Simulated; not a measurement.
# RbBr: vibrational heat capacity

RbBr in the cubic space group Fm3̄m, a = 6.926 Å. The phonons behind the curve were computed with r²SCAN from force constants that density-functional perturbation theory gave on 4 × 4 × 4 wavevectors (a plane-wave cutoff of 500 eV and 8 × 8 × 8 k-points), at the computed lattice constants.

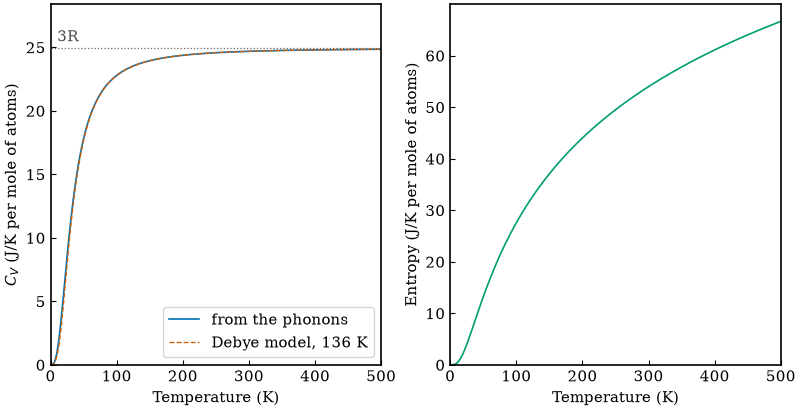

At 300 K the heat capacity is 24.7 J/K per mole of atoms, 99 % of the classical 3R = 24.9. Half of 3R is reached at 33 K and 90 % at 92 K. The highest phonon frequency is 124 cm⁻¹, which corresponds to 179 K: far below that temperature the stiffest modes are hardly excited. The dashed line is a Debye model with 136 K, taken from the second moment of the spectrum. It departs most near 19 K, where it is 0.7 J/K lower than the sum over the computed modes. The vibrational entropy at 300 K is 54.0 J/K per mole of atoms. All of this is harmonic, at constant volume.

Cost of the run (DFPT phonons, r2SCAN, RbBr, 2 atoms, k-mesh 8×8×8, cutoff 500 eV, q-mesh 4×4×4): 8.8 min of wall time on 4 threads of Arm Neoverse V2, shared host.
